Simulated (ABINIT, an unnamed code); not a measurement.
# Al2O3 (Corundum): bands and cutoff in G0W0 with ABINIT

Aim: raise bands and screening cutoff together for Al2O3 (Corundum) and follow gap and time.

Calculated with ABINIT 10.8.3; PBE and many-body steps on it, plane waves.

## 1. Set-up

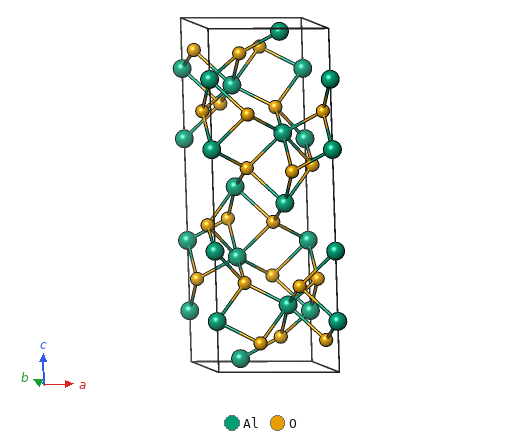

Start, viewed slightly off an axis; aluminium teal, oxygen orange. This picture shows the conventional cell, with its axes. Some periodic images of atoms are drawn too.

The cell and positions come from the Crystallography Open Database and are kept as given unless a step says otherwise.

## 2. Empty states on the mesh, 2×2×2 mesh, 178 bands

This step: ABINIT 10.8.3; DFT, PBE, plane waves, norm-conserving pseudopotentials.

The sums over transitions need many empty states on a uniform mesh; this step solves for them.

run.abi

```
acell 3*1.0 Angstrom
rprim 
  2.380249999995 1.374237978213 4.331866666707
  -2.380249999995 1.374237978213 4.331866666707
  -0.000000000000 -2.748475956495 4.331866666685
ntypat 2
znucl 13 8
natom 10
typat 1 1 1 1 2 2 2 2 2 2
xred 
  0.352160000000 0.352160000000 0.352160000000
  0.147840000000 0.147840000000 0.147840000000
  0.647840000000 0.647840000000 0.647840000000
  0.852160000000 0.852160000000 0.852160000000
  0.556680000000 0.943320000000 0.250000000000
  0.250000000000 0.556680000000 0.943320000000
  0.943320000000 0.250000000000 0.556680000000
  0.443320000000 0.056680000000 0.750000000000
  0.750000000000 0.443320000000 0.056680000000
  0.056680000000 0.750000000000 0.443320000000
pp_dirpath "pseudos"
pseudos "Al.upf, O.upf"
ecut 36
ngkpt 2 2 2
nshiftk 1
shiftk 0 0 0
kptopt 1
chksymbreak 0
iscf -2
irdden 1
istwfk *1
nband 178
nbdbuf 16
tolwfr 1e-09
nstep 60
prtvol 0
indata_prefix "in"
outdata_prefix "out"
tmpdata_prefix "tmp"
```

Launch:

```sh
$ OMP_NUM_THREADS=1 mpirun -n 4 abinit run.abi > log
```

Numbers of over 12 decimals in the logs are rounded to 6 here.

The program printed:

```text
.Version 10.8.3 of ABINIT. v10.8.2 released Aug 2026.

 Symmetries : space group R-3 c (#167); Bravais hR (rhombohedral)
[... echo of the input left out ...]
== DATASET  1 ==================================================================
-   mpi_nproc: 4, omp_nthreads: 1 (-1 if OMP is not activated)

--- !DatasetInfo
iteration_state: {dtset: 1, }
dimensions: {natom: 10, nkpt: 4, mband: 178, nsppol: 1, nspinor: 1, nspden: 1, mpw: 5936, }
cutoff_energies: {ecut:  36.0, pawecutdg:  -1.0, }
[...]
2.73978    2.76910    2.76910    2.79079    2.82553    2.87395    2.92667    2.95786
   2.96324    2.96327    2.96508    2.99007    2.99218    2.99228    3.00848    3.00902
   3.02429    3.04038
 prteigrs : prtvol=0 or 1, do not print more k-points.

== END DATASET(S) ==============================================================
================================================================================

 -outvars: echo values of variables after computation  --------
            nband         178
             nkpt           4
          spgroup         167
 [... the other variables as echoed above ...]

 Calculation completed.
```

The job ended after 44 s (4 MPI ranks of Arm Neoverse V2, shared host; peak memory 0.41 GiB; 2.9 min of CPU time).

Numbers from this step:

| Quantity | Value |
| --- | --- |
| gap | 6.266 eV |
| k of the valence top | 0, 0, 0 |
| k of the conduction bottom | 0, 0, 0 |
| least direct gap | 6.266 eV |
| k points computed | 4 |
| lowest point of the top converged band, above the valence top | 69.1624 eV |

On this mesh the gap is 6.266 eV.

The density comes from a self-consistent run that is not shown.

## 3. Screening, 2×2×2 mesh, 41 bands, screening to 62.6 eV

The RPA dielectric matrix is built and inverted for each q.

This step: RPA screening on PBE, plane waves, norm-conserving pseudopotentials.

run.abi, as its differences from that of step 2:

```diff
@@ -28,10 +28,11 @@
 chksymbreak 0
-iscf -2
-irdden 1
 istwfk *1
-nband 178
-nbdbuf 16
-tolwfr 1e-09
-nstep 60
-prtvol 0
+occopt 1
+irdwfk 1
+optdriver 3
+nband 41
+ecuteps 2.3
+inclvkb 2
+awtr 1
+symchi 1
 indata_prefix "in"
```

The program printed:

```text
.Version 10.8.3 of ABINIT. v10.8.2 released Aug 2026.

 Symmetries : space group R-3 c (#167); Bravais hR (rhombohedral)
[... echo of the input left out ...]
== DATASET  1 ==================================================================
-   mpi_nproc: 4, omp_nthreads: 1 (-1 if OMP is not activated)

--- !DatasetInfo
iteration_state: {dtset: 1, }
dimensions: {natom: 10, nkpt: 4, mband: 41, nsppol: 1, nspinor: 1, nspden: 1, mpw: 5936, }
cutoff_energies: {ecut:  36.0, pawecutdg:  -1.0, }
electrons: {nelect:   4.80000000E+01, charge:   0.00000000E+00, occopt:   1.00000000E+00, tsmear:   1.00000000E-02, }

 SCREENING: Calculation of the susceptibility and dielectric matrices

 Based on a program developped by R.W. Godby, V. Olevano, G. Onida, and L. Reining.
 Incorporated in ABINIT by V. Olevano, G.-M. Rignanese, and M. Torrent.
.Using double precision arithmetic ; gwpc =  8

[... cell and pseudopotentials left out ...]
--------------------------------------------------------------------------------

 ==== K-mesh for the wavefunctions ====
 Number of points in the irreducible wedge :     4
[... list of points left out ...]
 Together with 12 symmetry operations and time-reversal symmetry
 yields     8 points in the full Brillouin Zone.

 ==== Q-mesh for the screening function ====
 Number of points in the irreducible wedge :     4
[... list of points left out ...]
 Together with 12 symmetry operations and time-reversal symmetry
 yields     8 points in the full Brillouin Zone.

 setmesh: FFT mesh size selected  =    36x   36x   36
          total number of points  =        46656

 vcoul_init : cutoff-mode = AUXILIARY_FUNCTION
 q-points for optical limit:   1
     1)      0.000010    0.000020    0.000030

- screening: taking advantage of time-reversal symmetry
- Maximum band index for partially occupied states nbvw = 24
- Remaining bands to be divided among processors   nbcw = 17
- Number of bands treated by each node ~4

 Number of electrons calculated from density =   48.0000; Expected =   48.0000
 average of density, n =  0.083663
 r_s =    1.4184
 omega_plasma =   27.9012 [eV]

 calculating chi0 at frequencies [eV] :
  1    0.000000E+00    0.000000E+00
  2    0.000000E+00    2.790117E+01

--------------------------------------------------------------------------------
  q-point number  1        q = ( 0.000000, 0.000000, 0.000000) [r.l.u.]
--------------------------------------------------------------------------------
[... chi0 elements left out ...]
 For q-point:  0.000010 0.000020 0.000030
  dielectric constant =   2.8737
  dielectric constant without local fields =   2.9265

  Average fulfillment of the sum rule on Im[epsilon] for q-point    1 :     16.25  [%]
[... wings left out ...]
  q-point number  2        q = ( 0.500000, 0.000000, 0.000000) [r.l.u.]
--------------------------------------------------------------------------------
[... chi0 elements left out ...]
  Average fulfillment of the sum rule on Im[epsilon] for q-point    2 :     23.99  [%]

 [... 2 further q-points ...]
```

Elapsed: 6.5 s, on 4 MPI ranks; peak memory 0.75 GiB.

Numbers from this step:

```yaml
eps_infinity_with_local_fields_on_this_mesh_along_the_program_s_q_direction: 2.874
the_same_without_local_fields: 2.926
plasma_frequency: 27.90 eV
plane_waves_in_the_screening_matrix: 89
```

Local fields lower ε∞ by 2 %. On a Γ-centred mesh this coarse the value itself is usually too large, while a short band sum pulls it down.

## 4. 41 bands, 62.6 eV

The self-energy is evaluated for the states that the input lists, and the levels follow from it, in one-shot runs by the linearised quasiparticle equation.

This step: G0W0 on PBE, plane waves, norm-conserving pseudopotentials.

run.abi, as its differences from that of step 3:

```diff
@@ -31,8 +31,15 @@
 irdwfk 1
-optdriver 3
+optdriver 4
 nband 41
+gwcalctyp 0
+ecutsigx 36
+symsigma 1
+nkptgw 1
+kptgw 
+  0.0000000000 0.0000000000 0.0000000000
+bdgw 
+  22 26
 ecuteps 2.3
-inclvkb 2
-awtr 1
-symchi 1
+irdscr 1
+ppmodel 1
 indata_prefix "in"
```

The program printed:

```text
.Version 10.8.3 of ABINIT. v10.8.2 released Aug 2026.

 Symmetries : space group R-3 c (#167); Bravais hR (rhombohedral)
[... echo of the input left out ...]
== DATASET  1 ==================================================================
-   mpi_nproc: 4, omp_nthreads: 1 (-1 if OMP is not activated)

--- !DatasetInfo
iteration_state: {dtset: 1, }
dimensions: {natom: 10, nkpt: 4, mband: 41, nsppol: 1, nspinor: 1, nspden: 1, mpw: 5936, }
cutoff_energies: {ecut:  36.0, pawecutdg:  -1.0, }
electrons: {nelect:   4.80000000E+01, charge:   0.00000000E+00, occopt:   1.00000000E+00, tsmear:   1.00000000E-02, }

 SIGMA: Calculation of the GW corrections

 Based on a program developped by R.W. Godby, V. Olevano, G. Onida, and L. Reining.
 Incorporated in ABINIT by V. Olevano, G.-M. Rignanese, and M. Torrent.
.Using double precision arithmetic ; gwpc =  8

[... cell and pseudopotentials left out ...]
--------------------------------------------------------------------------------

 ==== K-mesh for the wavefunctions ====
 Number of points in the irreducible wedge :     4
[... list of points left out ...]
 Together with 12 symmetry operations and time-reversal symmetry
 yields     8 points in the full Brillouin Zone.

 ==== Q-mesh for screening function ====
 Number of points in the irreducible wedge :     4
[... list of points left out ...]
 Together with 12 symmetry operations and time-reversal symmetry
 yields     8 points in the full Brillouin Zone.

 vcoul_init : cutoff-mode = AUXILIARY_FUNCTION
 q-points for optical limit:   1
     1)      0.000010    0.000020    0.000030
 setmesh: FFT mesh size selected  =    54x   54x   54
          total number of points  =       157464

 Number of electrons calculated from density =   48.0000; Expected =   48.0000
 average of density, n =  0.083663
 r_s =    1.4184
 omega_plasma =   27.9012 [eV]

 === KS Band Gaps ===
  >>>> For spin  1
   Minimum direct gap =   6.2663 [eV], located at k-point      :   0.0000  0.0000  0.0000
   Fundamental gap    =   6.2663 [eV], Top of valence bands at :   0.0000  0.0000  0.0000
                                       Bottom of conduction at :   0.0000  0.0000  0.0000
 SIGMA fundamental parameters:
 PLASMON POLE MODEL  1
 number of plane-waves for SigmaX                 5879
 number of plane-waves for SigmaC and W             89
 number of plane-waves for wavefunctions          5879
 number of bands                                    41
 number of independent spin polarizations            1
 number of spinorial components                      1
 number of k-points in IBZ                           4
 number of q-points in IBZ                           4
 number of symmetry operations                      12
 number of k-points in BZ                            8
 number of q-points in BZ                            8
 number of frequencies for dSigma/dE                 9
 frequency step for dSigma/dE [eV]                0.25
 number of omega for Sigma on real axis              0
 max omega for Sigma on real axis  [eV]           0.00
 zcut for avoiding poles [eV]                     0.10

 EPSILON^-1 parameters (SCR file):
 dimension of the eps^-1 matrix on file             89
 dimension of the eps^-1 matrix used                89
 number of plane-waves for wavefunctions          5879
 number of bands                                    41
 number of q-points in IBZ                           4
 number of frequencies                               2
 number of real frequencies                          1
 number of imag frequencies                          1

 matrix elements of self-energy operator (all in [eV])

 Perturbative Calculation

--- !SelfEnergy_ee
iteration_state: {dtset: 1, }
kpoint     : [   0.000,    0.000,    0.000, ]
spin       : 1
KS_gap     :    6.266
QP_gap     :    9.189
Delta_QP_KS:    2.923
data: !SigmaeeData |
     Band     E0 <VxcDFT>   SigX SigC(E0)      Z dSigC/dE  Sig(E)    E-E0       E
       22   5.137 -20.469 -25.362   4.326   0.826  -0.210 -20.937  -0.468   4.669
       23   5.137 -20.469 -25.362   4.326   0.826  -0.210 -20.937  -0.468   4.669
       24   5.182 -20.399 -25.232   4.195   0.829  -0.206 -20.928  -0.529   4.653
       25  11.448 -13.775  -8.656  -2.377   0.873  -0.145 -11.381   2.394  13.842
       26  14.369 -11.418  -5.974  -2.399   0.881  -0.135  -8.735   2.683  17.052

== END DATASET(S) ==============================================================
================================================================================

 -outvars: echo values of variables after computation  --------
           etotal      0.0000000000E+00
            nband          41
             nkpt           4
          spgroup         167
 [... the other variables as echoed above ...]

 Calculation completed.
```

Elapsed: 2.4 s, on 4 MPI ranks; peak memory 0.19 GiB; 9.2 s of CPU time.

This step gave:

```yaml
g0w0_gap_on_the_points_computed: 9.173 eV
starting_gap_on_the_mesh: 6.266 eV
k_of_the_valence_top: 0, 0, 0
k_of_the_conduction_bottom: 0, 0, 0
z_at_the_valence_top: 0.826
z_at_the_conduction_bottom: 0.873
least_direct_g0w0_gap_on_the_computed_points: 9.173 eV
```

The gap on the mesh goes from 6.27 eV to 9.17 eV, a correction of +2.91 eV.

## 5. Screening, 2×2×2 mesh, 80 bands, screening to 114.3 eV

This step: RPA screening on PBE, plane waves, norm-conserving pseudopotentials.

run.abi, as its differences from that of step 4:

```diff
@@ -31,15 +31,8 @@
 irdwfk 1
-optdriver 4
-nband 41
-gwcalctyp 0
-ecutsigx 36
-symsigma 1
-nkptgw 1
-kptgw 
-  0.0000000000 0.0000000000 0.0000000000
-bdgw 
-  22 26
-ecuteps 2.3
-irdscr 1
-ppmodel 1
+optdriver 3
+nband 80
+ecuteps 4.2
+inclvkb 2
+awtr 1
+symchi 1
 indata_prefix "in"
```

The program printed:

```text
.Version 10.8.3 of ABINIT. v10.8.2 released Aug 2026.

 Symmetries : space group R-3 c (#167); Bravais hR (rhombohedral)
[... echo of the input left out ...]
== DATASET  1 ==================================================================
-   mpi_nproc: 4, omp_nthreads: 1 (-1 if OMP is not activated)

--- !DatasetInfo
iteration_state: {dtset: 1, }
dimensions: {natom: 10, nkpt: 4, mband: 80, nsppol: 1, nspinor: 1, nspden: 1, mpw: 5936, }
cutoff_energies: {ecut:  36.0, pawecutdg:  -1.0, }
electrons: {nelect:   4.80000000E+01, charge:   0.00000000E+00, occopt:   1.00000000E+00, tsmear:   1.00000000E-02, }

 SCREENING: Calculation of the susceptibility and dielectric matrices

 Based on a program developped by R.W. Godby, V. Olevano, G. Onida, and L. Reining.
 Incorporated in ABINIT by V. Olevano, G.-M. Rignanese, and M. Torrent.
.Using double precision arithmetic ; gwpc =  8

[... cell and pseudopotentials left out ...]
--------------------------------------------------------------------------------

 ==== K-mesh for the wavefunctions ====
 Number of points in the irreducible wedge :     4
[... list of points left out ...]
 Together with 12 symmetry operations and time-reversal symmetry
 yields     8 points in the full Brillouin Zone.

 ==== Q-mesh for the screening function ====
 Number of points in the irreducible wedge :     4
[... list of points left out ...]
 Together with 12 symmetry operations and time-reversal symmetry
 yields     8 points in the full Brillouin Zone.

 setmesh: FFT mesh size selected  =    36x   36x   36
          total number of points  =        46656

 vcoul_init : cutoff-mode = AUXILIARY_FUNCTION
 q-points for optical limit:   1
     1)      0.000010    0.000020    0.000030

- screening: taking advantage of time-reversal symmetry
- Maximum band index for partially occupied states nbvw = 24
- Remaining bands to be divided among processors   nbcw = 56
- Number of bands treated by each node ~14

 Number of electrons calculated from density =   48.0000; Expected =   48.0000
 average of density, n =  0.083663
 r_s =    1.4184
 omega_plasma =   27.9012 [eV]

 calculating chi0 at frequencies [eV] :
  1    0.000000E+00    0.000000E+00
  2    0.000000E+00    2.790117E+01

--------------------------------------------------------------------------------
  q-point number  1        q = ( 0.000000, 0.000000, 0.000000) [r.l.u.]
--------------------------------------------------------------------------------
[... chi0 elements left out ...]
 For q-point:  0.000010 0.000020 0.000030
  dielectric constant =   3.0977
  dielectric constant without local fields =   3.2860

  Average fulfillment of the sum rule on Im[epsilon] for q-point    1 :     38.70  [%]
[... wings left out ...]
  q-point number  2        q = ( 0.500000, 0.000000, 0.000000) [r.l.u.]
--------------------------------------------------------------------------------
[... chi0 elements left out ...]
  Average fulfillment of the sum rule on Im[epsilon] for q-point    2 :     47.20  [%]

 [... 2 further q-points ...]
```

Elapsed: 15 s, on 4 MPI ranks; peak memory 0.9 GiB.

Numbers from this step:

| Property | Result |
| --- | --- |
| ε∞ with local fields, on this mesh, along the program's q direction | 3.098 |
| the same without local fields | 3.286 |
| plasma frequency | 27.90 eV |
| plane waves in the screening matrix | 235 |

(Continued in part 2 of 2.)

[Paths, hosts, dates, memory and timing lines, banners, echoed tables and standing remarks are left out of the program output.]

[Logs are printed without paths, hosts, clocks, repeated set-up lines and the standing remarks that a program may print on its own settings, such as how far it seeks lower states.]

[Runs of the session that timed out or met a known fault of the program may be left out.]

[Hosts, paths, dates, database ids (printed as entryN), source tags and the programs' standing remarks are cut or masked in the printed files.]

[G0W0 gaps are taken among the corrected bands and points alone; a level outside them can change the order at an edge.]

[Where the unnamed code stands beside ABINIT at settings called matched, ABINIT's density can come from a denser mesh and the files from another edition; pairs whose starting gaps differed by over 0.03 eV were left out, so agreement reads better than it is.]
